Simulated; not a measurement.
Single-point calculation, with input and output: LuMg₁₅O₁₆ (charge +1)

- system: LuMg₁₅O₁₆ (defect cell, 32 atoms in the cell, total charge +1)
- method: DFT, PBEsol, plane waves, PAW, no spin polarisation

The structure derives from a Materials Project entry.

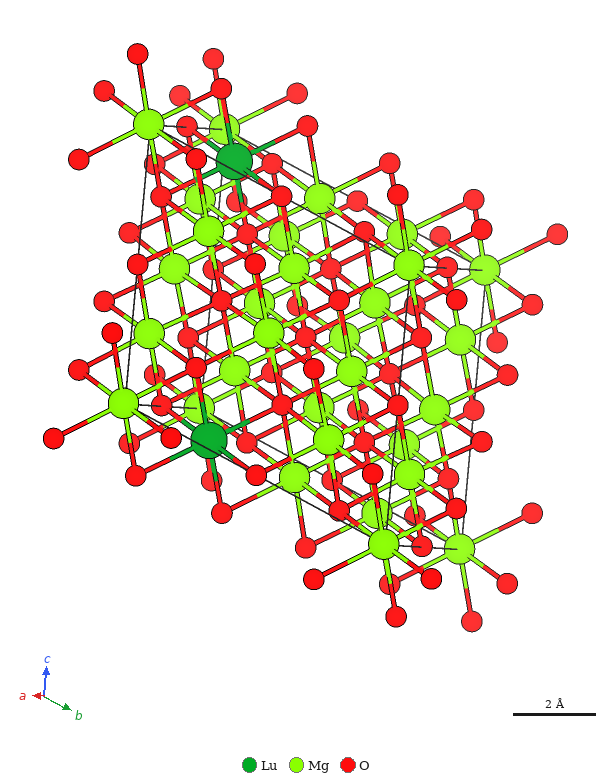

Figure 1. The structure (ball-and-stick view of the cell of the calculation, seen at an oblique angle; bonded neighbours outside the cell are drawn too). An atom can appear more than once, as a periodic image.

### Input
```yaml
crystal:
  lattice:
    - [4.2140464123, 4.2140464123, 4.2140464123]
    - [-4.2140464123, -4.2140464123, 4.2140464123]
    - [4.2140464123, -4.2140464123, -4.2140464123]
  atoms:
    - { symbol: Lu, position: [0.75, 0.25, 0.0] }
    - { symbol: Mg, position: [0.0044996793, -0.0044996793, 0.0] }
    - { symbol: Mg, position: [0.75, 0.5044996793, 0.7455003207] }
    - { symbol: Mg, position: [0.0044996793, 0.25, 0.7455003207] }
    - { symbol: Mg, position: [0.2410006413, -0.0044996793, 0.7455003207] }
    - { symbol: Mg, position: [0.25, 0.75, 0.0] }
    - { symbol: Mg, position: [0.4955003207, 0.5044996793, 0.0] }
    - { symbol: Mg, position: [0.75, -0.0044996793, 0.2544996793] }
    - { symbol: Mg, position: [0.75, 0.75, 0.5] }
    - { symbol: Mg, position: [0.0044996793, 0.5044996793, 0.5089993587] }
    - { symbol: Mg, position: [0.25, 0.25, 0.5] }
    - { symbol: Mg, position: [0.4955003207, -0.0044996793, 0.4910006413] }
    - { symbol: Mg, position: [0.4955003207, 0.7410006413, 0.7455003207] }
    - { symbol: Mg, position: [0.0044996793, 0.7589993587, 0.2544996793] }
    - { symbol: Mg, position: [0.2589993587, 0.5044996793, 0.2544996793] }
    - { symbol: Mg, position: [0.4955003207, 0.25, 0.2544996793] }
    - { symbol: O, position: [0.4936496138, 0.25, 0.7436496138] }
    - { symbol: O, position: [0.75, -0.0063503862, 0.7436496138] }
    - { symbol: O, position: [0.5, 0.5, 0.5] }
    - { symbol: O, position: [0.75, 0.25, 0.5] }
    - { symbol: O, position: [0.0, 0.0, 0.5] }
    - { symbol: O, position: [0.0, 0.75, 0.75] }
    - { symbol: O, position: [0.25, 0.5, 0.75] }
    - { symbol: O, position: [0.4936496138, -0.0063503862, 0.0] }
    - { symbol: O, position: [0.5, 0.75, 0.25] }
    - { symbol: O, position: [0.75, 0.5063503862, 0.2563503862] }
    - { symbol: O, position: [0.0063503862, 0.25, 0.2563503862] }
    - { symbol: O, position: [0.25, 0.0, 0.25] }
    - { symbol: O, position: [0.25, 0.75, 0.5] }
    - { symbol: O, position: [0.75, 0.75, 0.0] }
    - { symbol: O, position: [0.0063503862, 0.5063503862, 0.0] }
    - { symbol: O, position: [0.25, 0.25, 0.0] }
  host:
    lattice:
      - [0.0, 2.1070232062, 2.1070232062]
      - [2.1070232062, 0.0, 2.1070232062]
      - [2.1070232062, 2.1070232062, 0.0]
    atoms:
      - { symbol: Mg, position: [0.0, 0.0, 0.0] }
      - { symbol: O, position: [0.5, 0.5, 0.5] }
total_charge: 1
basis:
  ecutwfc: "400 eV"
  xc_grid: 2
kpoints:
  mp_grid: { grid: [2, 2, 2], shift: [0.5, 0.5, 0.5] }
hamiltonian:
  xc: pbesol
scf:
  occupations: { method: gaussian, width: 0.02 }
  algorithm: density_mixing
  lower_state_search: standard
output:
  forces: true
  eigenvalues: true
```

Machine: 8 threads of Arm Neoverse V1, 24 GiB of memory available, shared host.

Launched with:
```bash
dft run input.yaml --threads 8 --pin off --max-ram 16384MiB --backend cpu --events-out ev --progress --plain --runs-dir out
```

### What the program printed
```
Warning: basis.ecutwfc = 400 eV is below the records' recommended 420 eV, and the density's cutoff is lower with it unless basis.ecutrho_ratio is high enough to keep the records' density cutoff: compare with a run at a higher cutoff
Engine: dft, aarch64-unknown-linux-gnu
Pseudopotentials: kind: paw
Pseudopotential: Lu, paw, valence charge 25, recommended cutoff 420 eV (normal), Lu.paw
Pseudopotential: Mg, paw, valence charge 10, recommended cutoff 420 eV (normal), Mg.paw
Pseudopotential: O, paw, valence charge 6, recommended cutoff 420 eV (normal), O.paw
Functional definition: PBEsol
  exchange = pbesol_x
  correlation = pbesol_c
Crystal: 32 atoms, lattice volume = 299.335 Å³
Basis set: ecut = 400 eV, 5425 PW (Γ), exchange–correlation on 96×96×96 points (8 copies of the dense FFT grid, shifted against one another)
Bands: 167, of which v1, the nominal top of the filled ones, is band 135 counted from 1 (134 counted from 0)
Symmetry: 48 space group operations
Space group: Im-3m (ITA 229), of the structure as read, at distance tolerance 6.7e-5 Å
k-points: 2 of 8
Non-local potential: Lu, projectors of the file, l = 0: 3, l = 1: 2, l = 2: 2, l = 3: 3
Non-local potential: Mg, projectors of the file, l = 0: 3, l = 1: 2, l = 2: 1
Non-local potential: O, projectors of the file, l = 0: 2, l = 1: 2, l = 2: 1
PAW form: soft (Blöchl's): semilocal exchange-correlation on the pseudo side does not see the compensation charge
PAW frozen core: Lu, regenerated for the run's functional, and the local potential with it (the file was generated under x = pbe(κ = 0.804, μ = 0.2195149727645171), c = pbe(β = 0.06672455060314922))
PAW frozen core: Mg, regenerated for the run's functional, and the local potential with it (the file was generated under x = pbe(κ = 0.804, μ = 0.2195149727645171), c = pbe(β = 0.06672455060314922))
PAW frozen core: O, regenerated for the run's functional, and the local potential with it (the file was generated under x = pbe(κ = 0.804, μ = 0.2195149727645171), c = pbe(β = 0.06672455060314922))
PAW one-centre angular grid: Lu, 590 points (default); XC on 64 Gauss nodes
PAW one-centre angular grid: Mg, 110 points (default); XC on 64 Gauss nodes
PAW one-centre angular grid: O, 110 points (default); XC on 64 Gauss nodes
Initial density: superposition of atomic densities (neutral atoms scaled as one to the charged cell's electrons: chi_scale 0, normalization atom), corrected by the library's trained network
Initial wavefunctions: pseudopotential atomic-orbital guess
Functional: x = pbesol(κ = 0.804, μ = 0.12345679012345678), c = pbesol(β = 0.046)
SCF iter   1: F=—  HF=-52325.783401 eV  |F-HF|=—  |Δ(HF+E_count)|=         —  Δρ=1.63e-2  dr2=7.25e-1  ethr=1.77e-3  ⟨swp⟩=6.0  Hψ=1332  notcnv=0
preconditioner: auto → Resta (q_TF=auto, 2.682 Å⁻¹)  ε∞=3.7  [insulator: Δε(μ)=5.996 eV  Ē_g=15.793 eV  σ=0.020 eV  W_gap=1.00  n_scr=86 (ndim 8)  ℏωp=26.1 eV  f_vac=0.000  D(μ)=0.00/eV (n_scr^D=0)  ε∞_Penn≈3.7]
SCF iter   2: F=—  HF=-52325.573980 eV  |F-HF|=—  |Δ(HF+E_count)|=   2.09e-1  Δρ=4.84e-3  dr2=5.10e-2  ethr=2.69e-4  ⟨swp⟩=3.0  Hψ=643  notcnv=0  defer=53
SCF iter   3: F=—  HF=-52325.546728 eV  |F-HF|=—  |Δ(HF+E_count)|=   2.73e-2  Δρ=3.20e-3  dr2=2.84e-2  ethr=1.89e-5  ⟨swp⟩=2.5  Hψ=488  notcnv=0  defer=31
automatic band count: iteration 3 solves 156 bands in place of 167: the levels show a gap, and the empty bands left out lie too high to hold charge; the band table lists the bands solved (type scf.n_extra_bands for more)
SCF iter   4: F=—  HF=-52325.535964 eV  |F-HF|=—  |Δ(HF+E_count)|=   1.08e-2  Δρ=1.32e-3  dr2=5.01e-3  ethr=1.05e-5  ⟨swp⟩=3.0  Hψ=576  notcnv=0  defer=31
SCF iter   5: F=—  HF=-52325.534725 eV  |F-HF|=—  |Δ(HF+E_count)|=   1.24e-3  Δρ=5.36e-4  dr2=7.63e-4  ethr=1.85e-6  ⟨swp⟩=2.0  Hψ=570  notcnv=0  defer=31
SCF iter   6: F=—  HF=-52325.534688 eV  |F-HF|=—  |Δ(HF+E_count)|=   3.70e-5  Δρ=3.26e-4  dr2=2.46e-4  ethr=2.83e-7  ⟨swp⟩=2.0  Hψ=521  notcnv=0  defer=31
SCF iter   7: F=—  HF=-52325.534618 eV  |F-HF|=—  |Δ(HF+E_count)|=   6.96e-5  Δρ=4.14e-5  dr2=4.75e-6  ethr=9.10e-8  ⟨swp⟩=2.0  Hψ=422  notcnv=0  defer=31
SCF iter   8: F=—  HF=-52325.534498 eV  |F-HF|=—  |Δ(HF+E_count)|=   1.21e-4  Δρ=1.47e-5  dr2=6.04e-7  ethr=1.76e-9  ⟨swp⟩=3.0  Hψ=523  notcnv=0  defer=31
SCF iter   9: F=—  HF=-52325.534498 eV  |F-HF|=—  |Δ(HF+E_count)|=   3.24e-8  Δρ=8.37e-6  dr2=1.62e-7  ethr=3.70e-11  ⟨swp⟩=11.5  Hψ=1590  notcnv=0
SCF iter  10: F=-52325.534498 eV  HF=-52325.534498 eV  |F-HF|=1.52e-8  |Δ(HF+E_count)|=   2.81e-8  Δρ=3.43e-6  dr2=2.47e-8  ethr=3.70e-11  ⟨swp⟩=4.0  Hψ=1043  notcnv=0
SCF 1 converged in 10 iterations: F = -52325.534498 eV  dr2 = 2.47e-8
  greatest PAW one-centre occupation: 1.000 electrons in one spin orbital (limit 2), on the Mg atom at site 5 (counted from 0), in its partial waves of l = 0
```

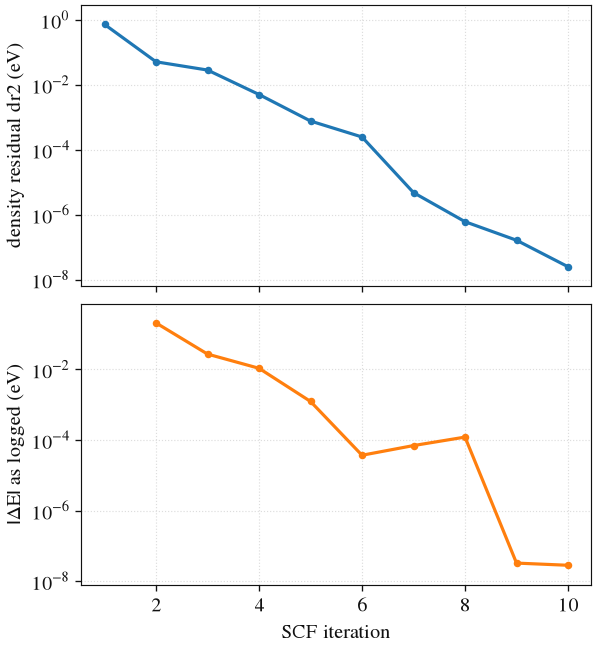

Figure 2. Convergence of the self-consistent field: density residual dr2 and size of the energy change against the SCF iteration. The residual falls at every step.

```
SCF converged after 10 iterations
Free energy (F): -52325.534498 eV
Harris-Foulkes:  -52325.534498 eV  (|F-HF|=1.52e-8)
Internal energy: -52325.534498 eV  (E = F + TS)
E sigma→0 (E₀):  -52325.534498 eV
Fermi energy:    11.809317 eV
--- Per-component energies (eV) ---
  E_band       = -4191.988758
  E_kinetic    = 4425.228266
  E_local      = -30824.273989  (includes V_loc(G=0)·N_el)
  E_nonlocal   = 2784.100433
  E_hartree    = 11194.166587
  E_xc         = -1846.327197
  E_vxc        = -2357.354486  (∫ρ·V_xc dr)
  E_paw        = -13904.869579  (= ΣΔE_a)
  E_vpaw       = -608.067853  (= ΣTr[D̂ρ^β])
  E_aug_tail   = 0.040387  (compensation charges beyond the density's cutoff)
  E_ewald      = -24156.239113
  E_core_change = 2.639708  (= ΣΔE_core)
  E_smearing   = -0.000000  (= −TS)
  E_closure    = -0.000000  (closes the sum)
  E_deformation_potential = 19.484490  (in the stress; not in F)
  Σ components = -52325.534498   (vs F -52325.534498, Δ=0.00e0)
--- Forces (eV/Å), atoms counted from 1 ---
  atom   1  Lu     0.00000000     0.00000000     0.00000000
  atom   2  Mg     0.00614784     0.00614784     0.00000000
  atom   3  Mg    -0.00614784     0.00000000     0.00614784
  atom   4  Mg     0.00000000     0.00614784     0.00614784
  atom   5  Mg    -0.00614784     0.00000000    -0.00614784
  atom   6  Mg     0.00000000     0.00000000    -0.00000000
  atom   7  Mg    -0.00614784    -0.00614784     0.00000000
  atom   8  Mg     0.00614784    -0.00000000    -0.00614784
  atom   9  Mg    -0.00000000     0.00000000     0.00000000
  atom  10  Mg     0.00614784    -0.00614784     0.00000000
  atom  11  Mg    -0.00000000    -0.00000000     0.00000000
  atom  12  Mg    -0.00614784     0.00614784    -0.00000000
  atom  13  Mg     0.00000000     0.00614784    -0.00614784
  atom  14  Mg    -0.00000000    -0.00614784     0.00614784
  atom  15  Mg     0.00614784    -0.00000000     0.00614784
  atom  16  Mg    -0.00000000    -0.00614784    -0.00614784
  atom  17  O      0.01302875    -0.00000000     0.00000000
  atom  18  O     -0.00000000    -0.01302875    -0.00000000
  atom  19  O      0.00000000    -0.00000000    -0.00000000
  atom  20  O      0.00000000     0.00000000     0.00000000
  atom  21  O      0.00000000     0.00000000    -0.00000000
  atom  22  O      0.00000000     0.00000000     0.00000000
  atom  23  O      0.00000000     0.00000000    -0.00000000
  atom  24  O     -0.00000000    -0.00000000     0.01302875
  atom  25  O      0.00000000    -0.00000000     0.00000000
  atom  26  O      0.00000000     0.01302875     0.00000000
  atom  27  O     -0.01302875     0.00000000    -0.00000000
  atom  28  O     -0.00000000     0.00000000    -0.00000000
  atom  29  O      0.00000000     0.00000000    -0.00000000
  atom  30  O      0.00000000     0.00000000    -0.00000000
  atom  31  O     -0.00000000    -0.00000000    -0.01302875
  atom  32  O      0.00000000     0.00000000    -0.00000000
  max |Σ_I F_I| component: 1.21e-17 eV/Å
--- Band table (eV) ---
  k-point 0: bands = ["-62.8291", "-62.8291", "-62.8291", "-62.8281", "-62.8246", "-62.8246", "-62.8246", "-62.8246", "-62.8246", "-62.8236", "-62.8236", "-62.8236", "-62.6498", "-62.6498", "-62.6498", "-43.5413", "-29.8214", "-29.8192", "-29.8192", "-29.8192", "-29.8125", "-29.8125", "-29.8125", "-29.8110", "-29.8110", "-29.8110", "-29.8019", "-29.8019", "-29.7944", "-29.7944", "-29.7944", "-29.7918", "-29.7918", "-29.7891", "-29.7815", "-29.7815", "-29.7815", "-29.7777", "-29.7777", "-29.7777", "-29.7726", "-29.7726", "-29.7726", "-29.7691", "-29.7555", "-29.7555", "-29.7550", "-29.7550", "-29.7550", "-29.7549", "-29.7549", "-29.7549", "-29.6110", "-29.6110", "-29.6110", "-29.6081", "-29.6080", "-29.6080", "-29.6080", "-29.6040", "-29.6040", "-14.7444", "-14.7444", "-14.7444", "-7.7608", "-7.5939", "-7.5939", "-7.5939", "-7.2707", "-7.2707", "-6.8118", "-6.8118", "-6.8118", "-6.7530", "-6.7298", "-6.7298", "-6.7298", "-6.7159", "-6.7159", "-6.7159", "4.8277", "4.8277", "4.8277", "5.0342", "5.0342", "5.0342", "5.0518", "5.0518", "5.2368", "5.2547", "5.2547", "5.2547", "6.0213", "6.0213", "6.0213", "6.3137", "6.3312", "6.3312", "6.7296", "6.7296", "6.7296", "6.9860", "6.9860", "6.9860", "7.1469", "7.1483", "7.1483", "7.1483", "7.5164", "7.5164", "7.5164", "7.5510", "7.5510", "7.5636", "7.5636", "7.5636", "7.8082", "7.8737", "7.8970", "7.8970", "7.8970", "8.1335", "8.1335", "8.1335", "8.2062", "8.2062", "8.2062", "8.4559", "8.4559", "8.5650", "8.5650", "8.5650", "8.7448", "8.7448", "8.7448", "15.5399", "15.5399", "15.5399", "15.7595", "16.1288", "16.1288", "16.1288", "18.2069", "18.2069", "18.6207", "18.6207", "18.6207", "18.6635", "18.6983", "18.6983", "18.6983", "19.1362", "19.1362", "19.1362", "20.2614", "20.2614"]
  k-point 1: bands = ["-62.8308", "-62.8279", "-62.8279", "-62.8265", "-62.8257", "-62.8257", "-62.8257", "-62.8253", "-62.8236", "-62.8235", "-62.8235", "-62.8227", "-62.6499", "-62.6498", "-62.6498", "-43.5413", "-29.8243", "-29.8206", "-29.8176", "-29.8176", "-29.8138", "-29.8120", "-29.8120", "-29.8102", "-29.8098", "-29.8044", "-29.8044", "-29.8031", "-29.8030", "-29.7941", "-29.7921", "-29.7921", "-29.7902", "-29.7902", "-29.7875", "-29.7827", "-29.7813", "-29.7813", "-29.7734", "-29.7705", "-29.7688", "-29.7688", "-29.7665", "-29.7663", "-29.7632", "-29.7594", "-29.7584", "-29.7581", "-29.7581", "-29.7542", "-29.7542", "-29.7498", "-29.6100", "-29.6100", "-29.6098", "-29.6094", "-29.6094", "-29.6094", "-29.6052", "-29.6049", "-29.6049", "-14.7444", "-14.7439", "-14.7439", "-8.0815", "-7.5339", "-7.4259", "-7.2468", "-7.2399", "-7.2399", "-6.9504", "-6.9412", "-6.8964", "-6.8964", "-6.8421", "-6.7292", "-6.6971", "-6.6412", "-6.6412", "-6.6000", "4.5316", "4.5774", "4.5774", "4.7422", "5.1864", "5.1864", "5.1918", "5.2758", "5.3884", "5.3884", "5.6484", "5.6621", "5.7447", "5.7447", "5.9419", "6.1131", "6.1592", "6.3116", "6.3116", "6.7141", "6.9123", "6.9123", "7.0735", "7.2759", "7.3037", "7.3037", "7.3428", "7.4543", "7.4543", "7.5597", "7.5746", "7.5746", "7.6233", "7.7239", "7.7466", "7.7466", "7.7849", "7.8507", "7.8549", "7.9569", "8.0312", "8.0320", "8.0650", "8.0650", "8.1613", "8.2146", "8.2146", "8.2924", "8.2924", "8.3243", "8.3243", "8.3741", "8.5789", "8.8139", "8.8139", "14.8047", "15.5247", "15.6096", "15.6096", "17.2121", "17.2667", "17.3268", "17.3268", "17.3970", "17.5335", "17.6484", "17.6484", "18.5060", "19.2313", "19.2421", "19.2421", "19.3260", "19.4762", "19.6815", "19.8234", "19.8234"]
```

### Results in brief

- outcome: converged
- electrons treated: 270
- free energy: −52325.5345 eV
- Fermi energy: 11.809 eV
- gap on the k-point mesh: 5.99 eV
- largest force (length of the vector): 0.013 eV/Å
- wall time: 2.6 s (CPU time 15 s)
- peak memory: 0.77 GiB

Settings chosen away from the usual ones: scf.algorithm set to density_mixing; basis.ecutwfc set to 400 eV (from 420); scf.lower_state_search set to standard. These settings are looser than, or depart from, a standard set-up, so the numbers are not reference values for this system. Warnings of the run: the cutoff is below the recommended one. The cell is charged and computed with a neutralising background, so its energy and pressure depend on the cell and aren't those of a real crystal. So coarse a mesh can miss the band edges, so the true gap of this method can be much smaller, or zero.
